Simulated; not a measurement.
# How the atoms sit in RbCl

RbCl, cubic, space group Pm3̄m (No. 221), with a = 3.785 Å. Cell and atoms were relaxed with LDA.

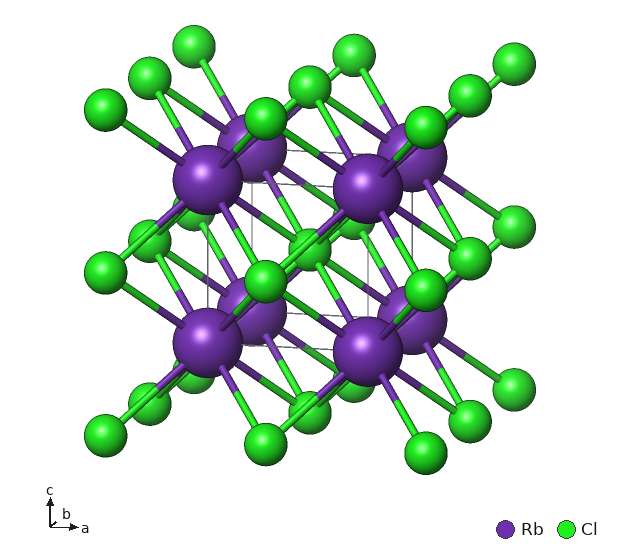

Atoms beyond the cell are drawn where they complete the neighbours of those inside.

**How many Cl atoms surround each Rb, and how are they arranged?** Eight Cl, at the corners of a regular cube, 3.28 Å away.

**And seen from Cl: to which atoms is it bound?** To eight Rb.

**Which formula do these two numbers give?** Each Rb has 8 bonds to Cl and each Cl has 8 to Rb, so there is 8/8 = 1 Cl for each Rb: RbCl.

This is not the usual form of RbCl, which has the space group Fm3̄m.

The run (cell relaxation, LDA, RbCl, 2 atoms, k-mesh 6×6×6, cutoff 420 eV) took 1.6 s on 4 threads of Arm Neoverse V2, shared host.
